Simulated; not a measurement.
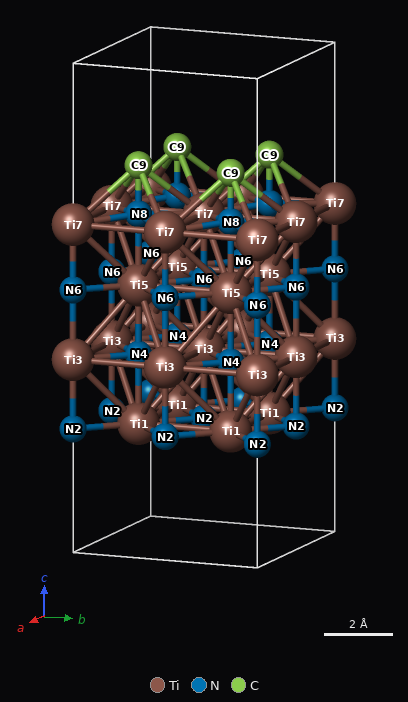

**Figure 1.** The starting structure (ball-and-stick view of the 2 × 2 repeat of the cell, with the vacuum cut short, seen slightly off an axis; atoms are numbered from 1 in the order of the input). An atom can appear more than once, as a periodic image.

**Ti$_{4}$CN$_{4}$: geometry relaxation (part 1 of 3)**

The run: geometry relaxation of Ti$_{4}$CN$_{4}$ (slab, 9 atoms in the cell). Method and program: DFT PBEsol, scalar-relativistic, plane waves, PAW, no spin polarisation.

The structure derives from an entry of the Crystallography Open Database. The input holds or restrains some coordinates. Forces given for the steps count only the free coordinates. It belongs to a series of runs on one base structure; here: C put at a top N site. Figures and captions count atoms from 1; the log counts them from 0 in places.

### The input
```yaml
crystal:
  lattice:
    - [2.9726300472, 0.0, 0.0]
    - [0.0, 2.9726300472, 0.0]
    - [0.0, 0.0, 25.305900593]
  atoms:
    - { symbol: Ti, position: [0.5, 0.5, 0.3358900415] }
    - { symbol: "N", position: [0.0, 0.0, 0.3358900415] }
    - { symbol: Ti, position: [0.0, 0.0, 0.4189523635] }
    - { symbol: "N", position: [0.5, 0.5, 0.4189523635] }
    - { symbol: Ti, position: [0.5, 0.5, 0.5020111329] }
    - { symbol: "N", position: [0.0, 0.0, 0.5024976263] }
    - { symbol: Ti, position: [0.0, 0.0, 0.5807977566] }
    - { symbol: "N", position: [0.5, 0.5, 0.5871717087] }
    - { symbol: C, position: [0.5, 0.5, 0.6456560924] }
basis:
  ecutwfc: 420
kpoints:
  mp_grid: { grid: [10, 10, 1] }
hamiltonian:
  xc: pbesol
scf:
  occupations: { method: gaussian, width: 0.1 }
output:
  forces: true
  eigenvalues: true
  write_density: true
  write_potential: true
  elf: true
  volumetric_format: npy
relax:
  adjacent_minimum: "off"
  f_tol: 0.03
  max_steps: 70
  constraints: [{ sites: [0, 1, 2, 3] }]
efield:
  axis: 3
  dipole_correction: true
  ramp_width: 0.04
```

Machine: 2 threads of Intel Xeon (Granite Rapids), 32 GiB of memory available, shared host.

Run as:
```bash
dft run input.yaml --threads 2 --pin off --max-ram 5120MiB --backend cpu --events-out ev --progress --plain --runs-dir out
```

### Output
```
Engine: dft, x86_64-unknown-linux-gnu
Pseudopotentials: kind: paw
Pseudopotential: Ti, paw, valence charge 12, recommended cutoff 420 eV (normal), Ti.paw
Pseudopotential: N, paw, valence charge 5, recommended cutoff 420 eV (normal), N.paw
Pseudopotential: C, paw, valence charge 4, recommended cutoff 420 eV (normal), C.paw
Functional definition: PBEsol
  exchange = pbesol_x
  correlation = pbesol_c
Crystal: 9 atoms, lattice volume = 223.616 Å³
Basis set: ecut = 420 eV, 4233 PW (Γ), exchange–correlation on 40×40×360 points (8 copies of the dense FFT grid, shifted against one another)
Bands: 45, of which v1, the nominal top of the filled ones, is band 36 counted from 1 (35 counted from 0)
Symmetry: 8 space group operations
Space group: P4mm (ITA 99), of the structure as read, at distance tolerance 6.1e-5 Å
k-points: 21 of 100
Non-local potential: Ti, projectors of the file, l = 0: 3, l = 1: 2, l = 2: 3, l = 3: 1
Non-local potential: N, projectors of the file, l = 0: 2, l = 1: 2, l = 2: 1
Non-local potential: C, projectors of the file, l = 0: 2, l = 1: 2, l = 2: 1
PAW form: soft (Blöchl's): semilocal exchange-correlation on the pseudo side does not see the compensation charge
PAW frozen core: Ti, regenerated for the run's functional, and the local potential with it (the file was generated under x = pbe(κ = 0.804, μ = 0.2195149727645171), c = pbe(β = 0.06672455060314922))
PAW frozen core: N, regenerated for the run's functional, and the local potential with it (the file was generated under x = pbe(κ = 0.804, μ = 0.2195149727645171), c = pbe(β = 0.06672455060314922))
PAW frozen core: C, regenerated for the run's functional, and the local potential with it (the file was generated under x = pbe(κ = 0.804, μ = 0.2195149727645171), c = pbe(β = 0.06672455060314922))
PAW one-centre angular grid: Ti, 590 points (default); XC on 64 Gauss nodes
PAW one-centre angular grid: N, 110 points (default); XC on 64 Gauss nodes
PAW one-centre angular grid: C, 110 points (default); XC on 64 Gauss nodes
Initial density: superposition of atomic densities (neutral atoms: chi_scale 0, normalization atom), corrected by the library's trained network
Initial wavefunctions: pseudopotential atomic-orbital guess
Functional: x = pbesol(κ = 0.804, μ = 0.12345679012345678), c = pbesol(β = 0.046)
SCF iter   1: F=—  HF=-11666.121312 eV  |F-HF|=—  |Δ(HF+E_count)|=         —  Δρ=1.81e-2  dr2=8.34e0  ethr=1.77e-3  p=-0.204 e·Å  D=-1.65e-1 V/Å  ΔV_dip=4.18 eV  dr2_dipole=3.32e0  V_vac-E_F(+/−)=6.90/2.71 eV  ⟨swp⟩=8.5  Hψ=4562  notcnv=0
efield: sawtooth ramp at fractional position 0.9708 (placed from the atoms, in the widest stretch of the axis that holds none; the zero of the levels goes with the place), width 0.0400; the density the first Hamiltonian is built on has a dipole p = -0.204 e·Å; the dipole correction subtracts the counter field D = -1.65e-1 V/Å, which shifts the + side's vacuum level by +4.18 eV against the − side's; the planar-averaged density in the ramp window peaks in size at 2.8e-5 e/Å³
preconditioner: auto → LDOS  [metal: Δε(μ)=0.021 eV  Ē_g=8.277 eV  σ=0.100 eV  W_gap=0.12  n_scr=46 (ndim 8)  ℏωp=15.7 eV  f_vac=0.571  D(μ)=5.71/eV (n_scr^D=28)  β→1.0]
SCF iter   2: F=—  HF=-11665.955210 eV  |F-HF|=—  |Δ(HF+E_count)|=   1.66e-1  Δρ=7.42e-3  dr2=3.42e-1  ethr=1.77e-3  p=-0.202 e·Å  D=-1.64e-1 V/Å  ΔV_dip=4.14 eV  dr2_dipole=9.67e-2  V_vac-E_F(+/−)=6.74/2.61 eV  ⟨swp⟩=2.4  Hψ=1556  notcnv=0  defer=61
SCF iter   3: F=—  HF=-11665.946824 eV  |F-HF|=—  |Δ(HF+E_count)|=   8.39e-3  Δρ=5.87e-3  dr2=9.66e-2  ethr=4.74e-4  p=-0.213 e·Å  D=-1.72e-1 V/Å  ΔV_dip=4.35 eV  dr2_dipole=8.40e-3  V_vac-E_F(+/−)=6.80/2.44 eV  ⟨swp⟩=2.2  Hψ=1437  notcnv=0  defer=61
SCF iter   4: F=—  HF=-11665.931534 eV  |F-HF|=—  |Δ(HF+E_count)|=   1.53e-2  Δρ=9.36e-4  dr2=2.45e-3  ethr=1.34e-4  p=-0.215 e·Å  D=-1.74e-1 V/Å  ΔV_dip=4.40 eV  dr2_dipole=2.96e-6  V_vac-E_F(+/−)=6.78/2.38 eV  ⟨swp⟩=3.1  Hψ=1684  notcnv=0  defer=61
SCF iter   5: F=—  HF=-11665.931644 eV  |F-HF|=—  |Δ(HF+E_count)|=   1.10e-4  Δρ=2.57e-4  dr2=2.83e-4  ethr=3.40e-6  p=-0.217 e·Å  D=-1.75e-1 V/Å  ΔV_dip=4.44 eV  dr2_dipole=3.01e-7  V_vac-E_F(+/−)=6.77/2.33 eV  ⟨swp⟩=2.9  Hψ=1666  notcnv=0  defer=54
SCF iter   6: F=—  HF=-11665.931672 eV  |F-HF|=—  |Δ(HF+E_count)|=   2.77e-5  Δρ=8.89e-5  dr2=4.88e-5  ethr=3.94e-7  p=-0.218 e·Å  D=-1.77e-1 V/Å  ΔV_dip=4.47 eV  dr2_dipole=8.81e-8  V_vac-E_F(+/−)=6.77/2.30 eV  ⟨swp⟩=2.2  Hψ=1583  notcnv=0  defer=54
SCF iter   7: F=-11665.931676 eV  HF=-11665.931676 eV  |F-HF|=8.71e-8  |Δ(HF+E_count)|=   4.19e-6  Δρ=3.59e-5  dr2=4.95e-6  ethr=3.12e-8  p=-0.219 e·Å  D=-1.77e-1 V/Å  ΔV_dip=4.49 eV  dr2_dipole=7.46e-9  V_vac-E_F(+/−)=6.77/2.28 eV  ⟨swp⟩=26.6  Hψ=11482  notcnv=0
SCF 1 converged in 7 iterations: F = -11665.931676 eV  dr2 = 4.95e-6
  greatest PAW one-centre occupation: 0.999 electrons in one spin orbital (limit 2), on the Ti atom at site 2 (counted from 0), in its partial waves of l = 0
relax step   1: F+E_penalty+E_count = -11665.93167622 eV  Δ(F+E_penalty+E_count) = +0.000e0 eV  max|allowed force component| = 3.907e0 eV/Å  Δτ_max = 0.0000 Å  (7 SCF iters, dr2 threshold 2.25e-5 eV, accepted)
Initial density: handed on by an earlier stage of this run
Initial wavefunctions: those handed on with the density
iter 1 solved again at ethr=3.05e-3 eV; its pass at ethr=3.10e-3 eV (dr2=2.20e0 eV) is discarded
SCF iter   1: F=—  HF=-11666.490668 eV  |F-HF|=—  |Δ(HF+E_count)|=         —  Δρ=1.50e-2  dr2=2.28e0  ethr=3.05e-3  p=-0.219 e·Å  D=-1.77e-1 V/Å  ΔV_dip=4.49 eV  dr2_dipole=7.65e-1  V_vac-E_F(+/−)=6.85/2.36 eV  ⟨swp⟩=1.1  Hψ=3270  notcnv=0  defer=27
efield: sawtooth ramp at fractional position 0.9708 (handed on by an earlier solve), width 0.0400; the density the first Hamiltonian is built on has a dipole p = -0.219 e·Å; the dipole correction subtracts the counter field D = -1.77e-1 V/Å, which shifts the + side's vacuum level by +4.49 eV against the − side's; the planar-averaged density in the ramp window peaks in size at 8.3e-6 e/Å³
preconditioner: auto → LDOS  [metal: Δε(μ)=0.031 eV  Ē_g=8.501 eV  σ=0.100 eV  W_gap=0.17  n_scr=46 (ndim 8)  ℏωp=15.7 eV  f_vac=0.576  D(μ)=4.17/eV (n_scr^D=14)  β→1.0]
SCF iter   2: F=—  HF=-11666.388896 eV  |F-HF|=—  |Δ(HF+E_count)|=   1.02e-1  Δρ=4.26e-3  dr2=1.68e-1  ethr=3.05e-3  p=-0.226 e·Å  D=-1.83e-1 V/Å  ΔV_dip=4.63 eV  dr2_dipole=5.40e-2  V_vac-E_F(+/−)=6.90/2.27 eV  ⟨swp⟩=2.0  Hψ=1207  notcnv=0  defer=27
SCF iter   3: F=—  HF=-11666.383348 eV  |F-HF|=—  |Δ(HF+E_count)|=   5.55e-3  Δρ=2.88e-3  dr2=3.26e-2  ethr=2.33e-4  p=-0.227 e·Å  D=-1.83e-1 V/Å  ΔV_dip=4.64 eV  dr2_dipole=6.95e-3  V_vac-E_F(+/−)=6.91/2.27 eV  ⟨swp⟩=2.2  Hψ=1615  notcnv=0  defer=34
SCF iter   4: F=—  HF=-11666.379608 eV  |F-HF|=—  |Δ(HF+E_count)|=   3.74e-3  Δρ=7.44e-4  dr2=3.47e-3  ethr=4.53e-5  p=-0.227 e·Å  D=-1.84e-1 V/Å  ΔV_dip=4.65 eV  dr2_dipole=9.37e-4  V_vac-E_F(+/−)=6.92/2.27 eV  ⟨swp⟩=2.1  Hψ=1319  notcnv=0  defer=34
SCF iter   5: F=—  HF=-11666.379393 eV  |F-HF|=—  |Δ(HF+E_count)|=   2.14e-4  Δρ=1.88e-4  dr2=9.69e-5  ethr=4.82e-6  p=-0.227 e·Å  D=-1.84e-1 V/Å  ΔV_dip=4.66 eV  dr2_dipole=2.58e-6  V_vac-E_F(+/−)=6.93/2.27 eV  ⟨swp⟩=2.8  Hψ=1474  notcnv=0  defer=34
SCF iter   6: F=-11666.379370 eV  HF=-11666.379385 eV  |F-HF|=1.54e-5  |Δ(HF+E_count)|=   8.00e-6  Δρ=4.11e-5  dr2=1.54e-5  ethr=1.35e-7  p=-0.227 e·Å  D=-1.84e-1 V/Å  ΔV_dip=4.65 eV  dr2_dipole=4.75e-6  V_vac-E_F(+/−)=6.93/2.28 eV  ⟨swp⟩=27.0  Hψ=12545  notcnv=0
SCF 2 converged in 6 iterations: F = -11666.379370 eV  dr2 = 1.54e-5
relax step   2: F+E_penalty+E_count = -11666.37936972 eV  Δ(F+E_penalty+E_count) = -4.477e-1 eV  max|allowed force component| = 2.691e0 eV/Å  Δτ_max = 0.1448 Å  (6 SCF iters, dr2 threshold 1.00e-4 eV, accepted)
SCF iter   1: F=—  HF=-11667.112776 eV  |F-HF|=—  |Δ(HF+E_count)|=         —  Δρ=2.42e-2  dr2=5.16e0  ethr=3.10e-3  p=-0.227 e·Å  D=-1.84e-1 V/Å  ΔV_dip=4.65 eV  dr2_dipole=1.27e0  V_vac-E_F(+/−)=6.99/2.34 eV  ⟨swp⟩=6.3  Hψ=2968  notcnv=0  defer=21
efield: sawtooth ramp at fractional position 0.9708 (handed on by an earlier solve), width 0.0400; the density the first Hamiltonian is built on has a dipole p = -0.227 e·Å; the dipole correction subtracts the counter field D = -1.84e-1 V/Å, which shifts the + side's vacuum level by +4.65 eV against the − side's; the planar-averaged density in the ramp window peaks in size at 4.4e-6 e/Å³
preconditioner: auto → LDOS  [metal: Δε(μ)=0.036 eV  Ē_g=8.663 eV  σ=0.100 eV  W_gap=0.20  n_scr=46 (ndim 8)  ℏωp=15.7 eV  f_vac=0.580  D(μ)=5.37/eV (n_scr^D=16)  β→1.0]
SCF iter   2: F=—  HF=-11666.848709 eV  |F-HF|=—  |Δ(HF+E_count)|=   2.64e-1  Δρ=1.08e-2  dr2=8.73e-1  ethr=3.10e-3  p=-0.199 e·Å  D=-1.61e-1 V/Å  ΔV_dip=4.07 eV  dr2_dipole=2.30e-1  V_vac-E_F(+/−)=6.38/2.31 eV  ⟨swp⟩=2.0  Hψ=1652  notcnv=0  defer=35
SCF iter   3: F=—  HF=-11666.826087 eV  |F-HF|=—  |Δ(HF+E_count)|=   2.26e-2  Δρ=7.91e-3  dr2=2.25e-1  ethr=1.21e-3  p=-0.205 e·Å  D=-1.66e-1 V/Å  ΔV_dip=4.21 eV  dr2_dipole=3.05e-2  V_vac-E_F(+/−)=6.50/2.29 eV  ⟨swp⟩=2.0  Hψ=1439  notcnv=0  defer=51
SCF iter   4: F=—  HF=-11666.791961 eV  |F-HF|=—  |Δ(HF+E_count)|=   3.41e-2  Δρ=1.96e-3  dr2=1.71e-2  ethr=3.12e-4  p=-0.202 e·Å  D=-1.64e-1 V/Å  ΔV_dip=4.14 eV  dr2_dipole=3.86e-3  V_vac-E_F(+/−)=6.44/2.30 eV  ⟨swp⟩=3.0  Hψ=1760  notcnv=0  defer=39
SCF iter   5: F=—  HF=-11666.790410 eV  |F-HF|=—  |Δ(HF+E_count)|=   1.55e-3  Δρ=6.03e-4  dr2=1.35e-3  ethr=2.37e-5  p=-0.205 e·Å  D=-1.66e-1 V/Å  ΔV_dip=4.19 eV  dr2_dipole=1.87e-4  V_vac-E_F(+/−)=6.49/2.29 eV  ⟨swp⟩=2.4  Hψ=1386  notcnv=0  defer=39
SCF iter   6: F=—  HF=-11666.790305 eV  |F-HF|=—  |Δ(HF+E_count)|=   1.06e-4  Δρ=1.49e-4  dr2=1.49e-4  ethr=1.87e-6  p=-0.206 e·Å  D=-1.66e-1 V/Å  ΔV_dip=4.21 eV  dr2_dipole=1.17e-8  V_vac-E_F(+/−)=6.51/2.29 eV  ⟨swp⟩=2.7  Hψ=1356  notcnv=0  defer=39
SCF iter   7: F=-11666.790301 eV  HF=-11666.790312 eV  |F-HF|=1.11e-5  |Δ(HF+E_count)|=   7.34e-6  Δρ=5.68e-5  dr2=1.42e-5  ethr=1.39e-7  p=-0.206 e·Å  D=-1.67e-1 V/Å  ΔV_dip=4.21 eV  dr2_dipole=6.85e-7  V_vac-E_F(+/−)=6.51/2.29 eV  ⟨swp⟩=23.4  Hψ=10845  notcnv=0
SCF 3 converged in 7 iterations: F = -11666.790301 eV  dr2 = 1.42e-5
  Residual-converged pass: ⟨swp⟩=1.0  Hψ=1029  notcnv=0  max |occ|·‖R‖ = 7.1e-9 eV (tolerance 1.0e-8 eV)  dr2=1.42e-5  dr2_onsite=6.28e-7  max |Δocc| = 5.7e-11
  greatest PAW one-centre occupation: 0.999 electrons in one spin orbital (limit 2), on the Ti atom at site 4 (counted from 0), in its partial waves of l = 0
relax step   3: F+E_penalty+E_count = -11666.79030076 eV  Δ(F+E_penalty+E_count) = -4.109e-1 eV  max|allowed force component| = 2.458e0 eV/Å  Δτ_max = 0.1947 Å  (7 SCF iters, dr2 threshold 1.00e-4 eV, accepted)
iter 1 solved again at ethr=2.15e-4 eV; its pass at ethr=3.10e-3 eV (dr2=1.55e-1 eV) is discarded
```

Run time: the PBEsol relaxation behind this (9 atoms in its input) took 46 s of wall time on 2 threads of Intel Xeon 6975P-C (Granite Rapids). The machine was shared, and the program was a development build.
